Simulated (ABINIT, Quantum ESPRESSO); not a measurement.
# Ba: phonons from ABINIT and Quantum ESPRESSO

Barium (Ba, space group Im3̄m, No. 229), a = 4.769 Å. All runs use LDA.

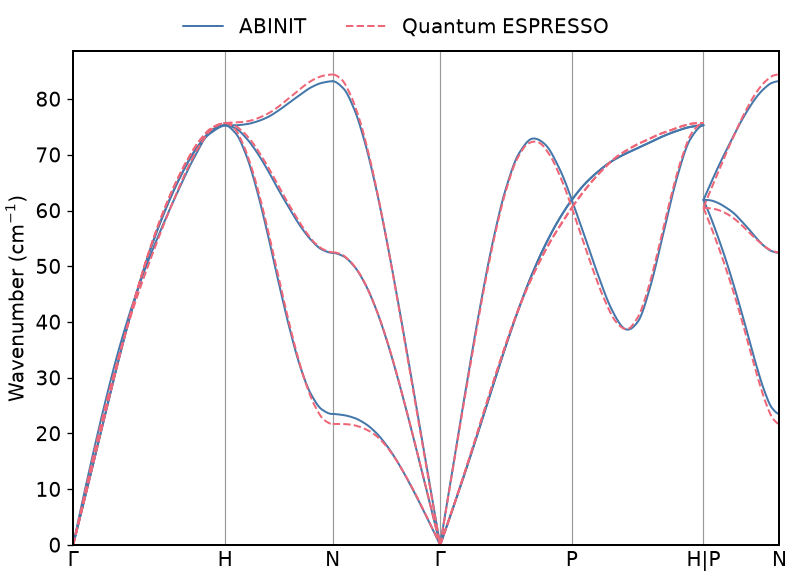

At the labelled points that lie on all the meshes, no frequency differs by more than 1.8 cm⁻¹, or 2.1 % of the highest one. Besides the program, at least the smearing, the cutoffs and the k-point meshes differ between the runs.

Values given without a source come from calculations.

Measured cost of this study's runs, whether or not they are used above (LDA, Ba, 1 atom), on shared hosts:

| program | run | k-mesh | cutoff | q-mesh | hardware | wall time |
| --- | --- | --- | --- | --- | --- | --- |
| Quantum ESPRESSO's pw.x | SCF | 12×12×12 | 63 Ry | – | 4 MPI ranks of Arm Neoverse V2 | 6.8 s |
| Quantum ESPRESSO's ph.x | phonons by linear response | 12×12×12 | 63 Ry | 4×4×4 | 4 MPI ranks of Arm Neoverse V2 | 31 min |
| Quantum ESPRESSO's matdyn.x | phonon dispersion | 12×12×12 | 63 Ry | 4×4×4 | 1 thread of Arm Neoverse V2 | 0.46 s |

Each time is that of one step. Some steps read the files of earlier runs, which need not all be listed here.

[This study's Quantum ESPRESSO runs used version 7.5.]
